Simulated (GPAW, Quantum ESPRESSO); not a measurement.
# Near-edge structure at the B K edge of MgB2 (P6/mmm)

Do two independent programs agree on the B K edge of MgB2 (P6/mmm)? The same cell and functional are run with XSpectra and with GPAW.

Calculated with Quantum ESPRESSO 7.5; core-hole supercells, plane-wave PAW PBE (first program; GPAW 26.7.0 follows as the second).

An experiment to compare with: “Measuring the Hole State Anisotropy in MgB2 by Electron Energy-Loss Spectroscopy” (2002, arxiv:cond-mat/0211295). The boron K-edge near-edge structure of individual grains in polycrystalline MgB2 was measured by electron energy-loss spectroscopy in two crystal orientations. The spectra were separated into polarised components and compared with multiple-scattering and density functional calculations to distinguish the in-plane and out-of-plane boron p hole states. It reports B K-edge features by EELS, polarised components separated from two orientations on single grains in polycrystalline bulk; the values are set beside the results at the end.

Most raw output is cut from this account.

## 1. Set-up

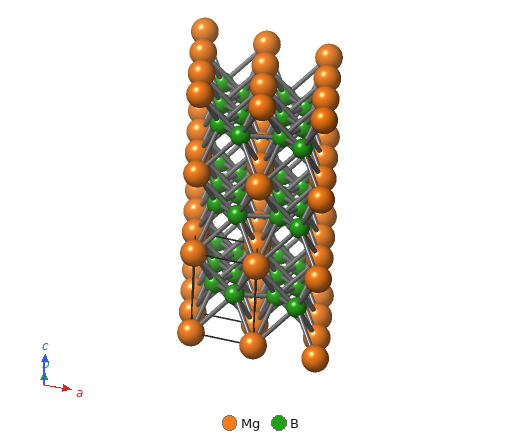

The cell as given, slightly off an axis (magnesium orange, boron green). 2×3×3 cells are drawn. Some periodic images of atoms are drawn too.

## 2. The field without a hole (Quantum ESPRESSO)

A plain self-consistent run shows whether there is a gap, which decides the set-up of the core-hole run.

scf.in reads:

```
&control
   calculation='scf', prefix='x', pseudo_dir='../pp', outdir='tmp', tprnfor=.true.
/
&system
   ibrav=0, nat=3, ntyp=3, nbnd=12
   ecutwfc=58, ecutrho=430
   occupations='smearing', smearing='mv', degauss=0.015
/
&electrons
   conv_thr=3.0e-08, electron_maxstep=120
   mixing_beta=0.5
/
ATOMIC_SPECIES
Mg 1.0 Mg.pbe-spnl-kjpaw.UPF
B3 1.0 B.pbe-n-kjpaw.UPF
B 1.0 B.pbe-n-kjpaw.UPF
CELL_PARAMETERS angstrom
  3.08500000 0.00000000 0.00000000
  -1.54250000 2.67168837 0.00000000
  0.00000000 0.00000000 3.52300000
ATOMIC_POSITIONS crystal
Mg   0.00000000 0.00000000 0.00000000
B3   0.66666667 0.33333333 0.50000000
B    0.33333333 0.66666667 0.50000000
K_POINTS automatic
10 10 8 0 0 0
```

Mg.pbe-spnl-kjpaw.ld1.in reads:

```
&input
   title='Mg', zed=12., rel=1, iswitch=3, dft='PBE',
   config='[Ne] 3s2.0 3p0 3d-1'
/
&inputp
   file_pseudopw='Mg.pbe-spnl-kjpaw.UPF', author='',
   lpaw=.true.,
   pseudotype=3,
   lloc=2,
   which_augfun='PSQ',
   rmatch_augfun_nc=.true.,
   nlcc=.true.,
   new_core_ps=.true.,
   rcore=0.5,
   tm=.true.,
   lgipaw_reconstruction=.true., use_paw_as_gipaw=.true.
/
5
2S  1  0  2.00  0.00  0.70  1.40  0.0
3S  2  0  2.00  0.00  0.70  1.40  0.0
2P  2  1  6.00  0.00  0.90  1.30  0.0
2P  2  1  0.00 -3.05  0.90  1.30  0.0
3D  3  2  0.00  1.00  1.20  1.20  0.0
```

B.pbe-n-kjpaw.ld1.in reads:

```
&input
   title='B', zed=5., rel=1, iswitch=3, dft='PBE',
   config='[He] 2s2 2p1'
/
&inputp
   file_pseudopw='B.pbe-n-kjpaw.UPF', author='',
   lpaw=.true.,
   pseudotype=3,
   lloc=-1,
   rcloc=1.2,
   which_augfun='PSQ',
   rmatch_augfun_nc=.true.,
   nlcc=.true.,
   new_core_ps=.true.,
   rcore=0.9,
   tm=.true.,
   lgipaw_reconstruction=.true., use_paw_as_gipaw=.true.
/
4
2S  1  0  2.00  0.00  1.00  1.20  0.0
2S  1  0  0.00  3.00  1.00  1.20  0.0
2P  2  1  1.00  0.00  1.00  1.40  0.0
2P  2  1  0.00  1.50  1.00  1.40  0.0
```

On the command line:

```console
$ OMP_NUM_THREADS=1 mpirun --oversubscribe --bind-to none -np 4 pw.x -nk 4 -in scf.in > scf.out
```

Elapsed: 5.8 s, on 4 MPI ranks of Arm Neoverse V1, shared host; peak memory 0.07 GiB; 23 s of CPU time.

Absorbing atoms carry a label of their own (element plus a letter or digit), as the spectrum program needs them as separate species.

The mesh shows no gap, so the system is treated as a metal and the core electron is put at the Fermi level (neutral cell).

## 3. Spectrum without a core hole, B atom 2 (Quantum ESPRESSO)

This cheap baseline ignores the attraction of the hole: it shows the absorber's empty states as they are in the ground state.

The absorber has 3 B at 1.78 Å (trigonal planar, site symmetry -6m2).

xspectra.in reads:

```
&input_xspectra
   calculation='xanes_dipole', edge='K'
   prefix='x', outdir='tmp', xiabs=2, xe0=9.0461
   xonly_plot=.false., x_save_file='xanes.sav'
   xniter=3000, xcheck_conv=20, xerror=0.005
   xcoordcrys=.false., xepsilon(1)=1, xepsilon(2)=0, xepsilon(3)=0
/
&plot
   xnepoint=413, xemin=-10, xemax=45, terminator=.true., cut_occ_states=.true.
   xgamma=0.4
/
&pseudos
   filecore='../B.wfc'
/
&cut_occ
   cut_desmooth=0.1, cut_stepl=0.05, cut_stepu=0.05, cut_ierror=1e-5
/
11 11 8 0 0 0
```

On the command line:

```console
$ OMP_NUM_THREADS=1 mpirun --oversubscribe --bind-to none -np 4 xspectra.x -nk 4 -in xspectra.in > xspectra.out
```

Elapsed: 96 s, on 4 MPI ranks; peak memory 0.11 GiB.

The B K spectrum, B atom 2, no core hole (energy from the energy zero of the input (xe0, at the border of filled and empty states); intensity scaled to a mean of 1 over the first 20 eV; the points at xe0, where the cut of filled states can leave a spike, are interpolated; polarised curves are means over the symmetry-equivalent atoms):

```
E (eV)  isotropic  ε ⊥ c  ε ∥ c
  -2.0       0.03   0.03   0.05
  -0.5       0.12   0.10   0.17
   1.0       0.30   0.13   0.65
   2.5       0.33   0.09   0.79
   4.0       0.39   0.17   0.84
   5.5       0.63   0.47   0.93
   7.0       0.99   0.92   1.11
   8.5       1.06   0.96   1.24
  10.0       1.00   0.89   1.23
  11.5       1.13   0.97   1.44
  13.0       1.43   1.39   1.49
  14.5       1.31   1.60   0.74
  16.0       1.63   1.86   1.17
  17.5       1.85   2.44   0.66
  19.0       1.07   1.30   0.59
  20.5       0.88   0.80   1.03
  22.0       1.13   0.85   1.69
  23.5       0.91   0.68   1.37
  25.0       0.60   0.62   0.55
  26.5       0.44   0.48   0.35
  28.0       0.52   0.54   0.49
  29.5       0.63   0.73   0.44
  31.0       0.77   0.89   0.53
```

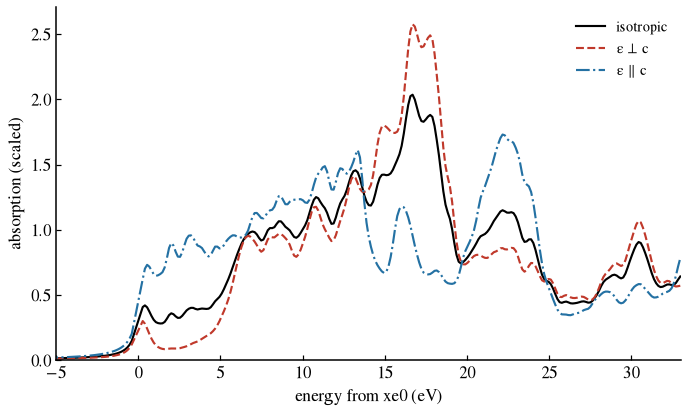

The B K edge, B atom 2, no core hole: main maxima at 13.2, 16.7 and 17.8 eV.

Main maxima below 24 eV (height): 0.4 eV (0.42), 8.6 eV (1.06), 10.8 eV (1.25), 13.2 eV (1.46), 16.7 eV (2.04), 17.8 eV (1.88) and 22.2 eV (1.15). A K edge sees empty p states on the absorber.

## 4. Another broadening

The final state's lifetime shortens with energy, so measured features broaden above the edge; the saved Lanczos coefficients are redrawn with a width that grows.

xspectra_plot.in reads:

```
&input_xspectra
   calculation='xanes_dipole', edge='K'
   prefix='x', outdir='tmp', xiabs=2, xe0=9.0461
   xonly_plot=.true., x_save_file='xanes.sav'
   xniter=3000, xcheck_conv=20, xerror=0.005
   xcoordcrys=.false., xepsilon(1)=1, xepsilon(2)=0, xepsilon(3)=0
/
&plot
   xnepoint=413, xemin=-10, xemax=45, terminator=.true., cut_occ_states=.true.
   gamma_mode='variable', gamma_energy(1)=4, gamma_energy(2)=25, gamma_value(1)=0.3, gamma_value(2)=2.5
/
&pseudos
   filecore='../B.wfc'
/
&cut_occ
   cut_desmooth=0.1, cut_stepl=0.05, cut_stepu=0.05, cut_ierror=1e-5
/
11 11 8 0 0 0
```

On the command line:

```console
$ OMP_NUM_THREADS=1 xspectra.x -in xspectra_plot.in > xspectra_plot.out
```

It took 18 s on 1 MPI rank; peak memory 0.1 GiB.

With a Lorentzian half width 0.3 eV up to 4 eV, rising linearly to 2.5 eV at 25 eV, the maxima are 0.4 eV (0.51), 2.0 eV (0.41), 3.2 eV (0.44) and 16.7 eV (1.56).

## 5. Supercell without a hole, the energy reference (Quantum ESPRESSO)

The photon energy needs a difference of total energies, so the cell and mesh of the coming hole run are first run without a hole.

scf.in reads:

```
&control
   calculation='scf', prefix='x', pseudo_dir='../pp', outdir='tmp', tprnfor=.true.
/
&system
   ibrav=0, nat=27, ntyp=2, nbnd=89
   ecutwfc=58, ecutrho=430
   occupations='smearing', smearing='mv', degauss=0.015
/
&electrons
   conv_thr=2.7e-07, electron_maxstep=120
   mixing_beta=0.5
/
ATOMIC_SPECIES
Mg 1.0 Mg.pbe-spnl-kjpaw.UPF
B 1.0 B.pbe-n-kjpaw.UPF
CELL_PARAMETERS angstrom
  -4.62750000 2.67168837 -3.52300000
  -4.62750000 -2.67168837 3.52300000
  0.00000000 5.34337674 3.52300000
ATOMIC_POSITIONS crystal
Mg   0.00000000 0.00000000 0.00000000
Mg   0.33333333 0.33333333 0.00000000
Mg   0.33333333 0.00000000 0.33333333
Mg   0.66666667 0.66666667 0.00000000
Mg   0.00000000 0.66666667 0.33333333
Mg   0.66666667 0.33333333 0.33333333
Mg   0.00000000 0.33333333 0.66666667
Mg   0.66666667 0.00000000 0.66666667
[... 15 atom lines left out ...]
B    0.61111111 0.38888889 0.72222222
B    0.94444444 0.38888889 0.05555556
B    0.61111111 0.05555556 0.05555556
B    0.27777778 0.72222222 0.05555556
K_POINTS automatic
4 4 4 0 0 0
```

On the command line:

```console
$ OMP_NUM_THREADS=1 mpirun --oversubscribe --bind-to none -np 4 pw.x -nk 4 -in scf.in > scf.out
```

Run time: 2.1 min. Hardware: 4 MPI ranks; peak memory 0.42 GiB.

Reference energy: -61236.773 eV with the cores included.

## 6. The atom with a core hole (Quantum ESPRESSO)

The frozen core must hold the hole, so the absorber gets a data set of its own.

B.pbe-n-kjpaw-1sch.ld1.in reads:

```
&input
   title='B', zed=5., rel=1, iswitch=3, dft='PBE',
   config='1s1 2s2 2p1'
/
&inputp
   file_pseudopw='B.pbe-n-kjpaw-1sch.UPF', author='',
   lpaw=.true.,
   pseudotype=3,
   lloc=-1,
   rcloc=1.2,
   which_augfun='PSQ',
   rmatch_augfun_nc=.true.,
   nlcc=.true.,
   new_core_ps=.true.,
   rcore=0.9,
   tm=.true.,
   zval=4,
   lgipaw_reconstruction=.true., use_paw_as_gipaw=.true.
/
4
2S  1  0  2.00  0.00  1.00  1.20  0.0
2S  1  0  0.00  3.00  1.00  1.20  0.0
2P  2  1  1.00  0.00  1.00  1.40  0.0
2P  2  1  0.00  1.50  1.00  1.40  0.0
```

On the command line:

```console
$ ld1.x < B.pbe-n-kjpaw-1sch.ld1.in > B.pbe-n-kjpaw-1sch.ld1.out
```

The job ended after 0.65 s (1 MPI rank; peak memory 0.12 GiB).

## 7. Supercell with XCH, B atom 2 (Quantum ESPRESSO)

The holes are 6.4 Å apart. The excited electron is kept in the cell, where it fills the lowest empty states and screens the hole.

Changes to scf.in since step 5:

```diff
@@ -4,3 +4,3 @@
 &system
-   ibrav=0, nat=27, ntyp=2, nbnd=89
+   ibrav=0, nat=27, ntyp=3, nbnd=90
    ecutwfc=58, ecutrho=430
@@ -14,2 +14,3 @@
 Mg 1.0 Mg.pbe-spnl-kjpaw.UPF
+B0 1.0 B.pbe-n-kjpaw-1sch.UPF
 B 1.0 B.pbe-n-kjpaw.UPF
@@ -29,3 +30,3 @@
 Mg   0.33333333 0.66666667 0.66666667
-B    0.72222222 0.94444444 0.27777778
+B0   0.72222222 0.94444444 0.27777778
 B    0.05555556 0.27777778 0.27777778
```

On the command line:

```console
$ OMP_NUM_THREADS=1 mpirun --oversubscribe --bind-to none -np 4 pw.x -nk 4 -in scf.in > scf.out
```

Run time: 2.3 min. Hardware: 4 MPI ranks; peak memory 0.43 GiB.

Energy with the hole: -61044.743 eV, cores included.

## 8. Spectrum with XCH, B atom 2 (Quantum ESPRESSO)

The Lanczos recursion gives the spectrum without computing empty bands; each polarisation needs a run of its own on the full k mesh. xe0 is set between filled and empty states, and states below it are cut, here at the Fermi level, which holds the excited electron. The file of filecore holds the core orbital, taken from the hole-free data set.

Changes to xspectra.in since step 3:

```diff
@@ -2,3 +2,3 @@
    calculation='xanes_dipole', edge='K'
-   prefix='x', outdir='tmp', xiabs=2, xe0=9.0461
+   prefix='x', outdir='tmp', xiabs=2, xe0=8.9825
    xonly_plot=.false., x_save_file='xanes.sav'
@@ -17,2 +17,2 @@
 /
-11 11 8 0 0 0
+5 5 5 0 0 0
```

xspectra_1.in, as its differences from xspectra.in of step 8:

```diff
@@ -5,3 +5,3 @@
    xniter=3000, xcheck_conv=20, xerror=0.005
-   xcoordcrys=.false., xepsilon(1)=1, xepsilon(2)=0, xepsilon(3)=0
+   xcoordcrys=.false., xepsilon(1)=0, xepsilon(2)=0, xepsilon(3)=1
 /
```

On the command line:

```console
$ OMP_NUM_THREADS=1 mpirun --oversubscribe --bind-to none -np 4 xspectra.x -nk 4 -in xspectra.in > xspectra.out
```

It took 20 min on 4 MPI ranks; peak memory 0.23 GiB; 79 min of CPU time.

The B K spectrum, B atom 2, excited-electron core hole (neutral cell) (energy from the energy zero of the input (xe0, at the border of filled and empty states); intensity scaled to a mean of 1 over the first 20 eV; the points at xe0, where the cut of filled states can leave a spike, are interpolated; polarised curves are means over the symmetry-equivalent atoms):

```
E (eV)  isotropic  ε ⊥ c  ε ∥ c
  -2.0       0.04   0.03   0.06
  -0.5       0.13   0.08   0.25
   1.0       0.35   0.11   0.83
   2.5       0.46   0.13   1.10
   4.0       0.61   0.37   1.10
   5.5       1.27   1.33   1.14
   7.0       1.48   1.58   1.29
   8.5       1.24   1.29   1.13
  10.0       1.27   1.35   1.10
  11.5       1.31   1.39   1.16
  13.0       1.47   1.79   0.85
  14.5       1.18   1.54   0.46
  16.0       1.27   1.44   0.92
  17.5       0.79   0.95   0.48
  19.0       0.48   0.44   0.55
  20.5       0.67   0.42   1.15
  22.0       0.71   0.51   1.10
  23.5       0.47   0.40   0.62
  25.0       0.35   0.39   0.26
  26.5       0.31   0.34   0.24
  28.0       0.42   0.46   0.33
  29.5       0.61   0.69   0.45
  31.0       0.43   0.45   0.39
```

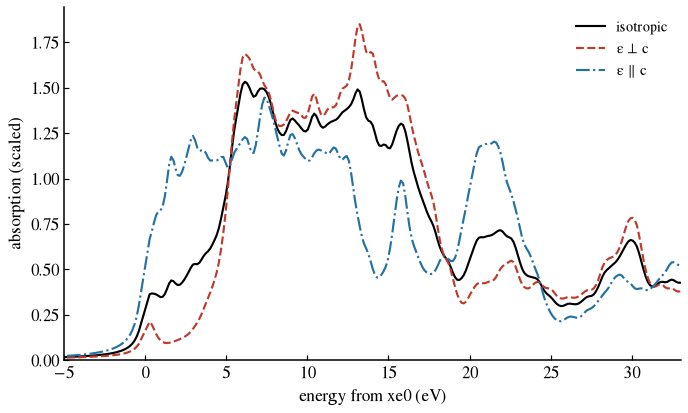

The B K edge, B atom 2, excited-electron core hole (neutral cell): main maxima at 6.2, 7.2 and 13.1 eV.

Main maxima below 24 eV (height): 6.2 eV (1.53), 7.2 eV (1.50), 9.1 eV (1.33), 10.4 eV (1.36), 13.1 eV (1.49) and 15.8 eV (1.30). 

The total-energy difference is 192.03 eV. One term is added: -5.59 eV, since the hole is spin-paired here and a spin-polarised one costs that much less in the free atom (computed apart). The photon energy is then 186.44 eV. The functional leaves an error of a few eV in such absolute values.

## 9. Another broadening

Changes to xspectra_plot.in since step 4:

```diff
@@ -2,3 +2,3 @@
    calculation='xanes_dipole', edge='K'
-   prefix='x', outdir='tmp', xiabs=2, xe0=9.0461
+   prefix='x', outdir='tmp', xiabs=2, xe0=8.9825
    xonly_plot=.true., x_save_file='xanes.sav'
@@ -17,2 +17,2 @@
 /
-11 11 8 0 0 0
+5 5 5 0 0 0
```

On the command line:

```console
$ OMP_NUM_THREADS=1 xspectra.x -in xspectra_plot.in > xspectra_plot.out
```

The job ended after 6.5 s (1 MPI rank; peak memory 0.05 GiB).

With a Lorentzian half width 0.3 eV up to 4 eV, rising linearly to 2.5 eV at 25 eV, the maxima are 0.3 eV (0.40), 1.6 eV (0.48) and 6.2 eV (1.50).

## 10. The field without a hole (GPAW)

The second program starts from its own ground state, on the same cell and functional.

scf.py reads:

```python
import numpy as np
from ase import Atoms
from ase.parallel import parprint, paropen
from gpaw import GPAW, PW, FermiDirac, Mixer, MixerDif, setup_paths
from gpaw.test import gen
setup_paths.insert(0, '.')
gen('B', name='nch1s', xcname='PBE', corehole=(1, 0, 0), write_xml=True)
from gpaw.mpi import world
world.barrier()

atoms = Atoms('MgB2',
    cell=[[3.085, 0, 0],
     [-1.5425, 2.67168837, 0],
     [0, 0, 3.523]],
    scaled_positions=[[0, 0, 0],
     [0.66666667, 0.33333333, 0.5],
     [0.33333333, 0.66666667, 0.5]],
    pbc=True)
atoms.calc = calc = GPAW(legacy_gpaw=True, mode=PW(500, force_complex_dtype=True), xc='PBE', setups={1: 'nch1s'},
    kpts={'size': (9, 9, 7), 'gamma': True}, occupations=FermiDirac(0.05),
    charge=0, mixer=Mixer(0.1, 5, 50), maxiter=150,
    convergence={'density': 0.0001, 'eigenstates': 1e-6}, txt='scf.txt')
energy = atoms.get_potential_energy() + calc.get_reference_energy()
ef = calc.get_fermi_level()
out = dict(energy=energy, fermi=ef, forces=atoms.get_forces().tolist())
parprint(f'all-electron energy {energy:.4f} eV, Fermi level {ef:.4f} eV')
ev = np.array([[calc.get_eigenvalues(k, s) for k in range(len(calc.get_ibz_k_points()))] for s in range(calc.get_number_of_spins())])
out['homo'], out['lumo'], out['counts'] = ev[ev < ef].max(), ev[ev > ef].min(), sorted(set((ev < ef).sum((0, 2)).tolist()))
out['filled'] = (ev[:, 0] < ef).sum(1).tolist()
import json
with paropen('out.json', 'w') as f:
    json.dump(out, f)
```

On the command line:

```console
$ OMP_NUM_THREADS=1 mpirun -n 4 gpaw python scf.py
```

The mesh shows no gap, so the system is treated as a metal and the core electron is put at the Fermi level (neutral cell).

(Continued in part 2 of 3.)

[Logs are printed without paths, hosts, clocks, repeated set-up lines and the standing remarks that a program may print on its own settings, such as how far it seeks lower states.]

[Hosts, paths, dates, database ids (printed as entryN), source tags and the programs' standing remarks are cut or masked in the printed files.]

[Lists of maxima count a maximum above −3 eV only where it reaches 4 % of the highest in the window and stands out from its surroundings by 2 % of it (1.5 % where it reaches 55 %); shoulders and weaker maxima are passed over, and of the rest the first, up to two pre-edge ones and the few strongest are named.]
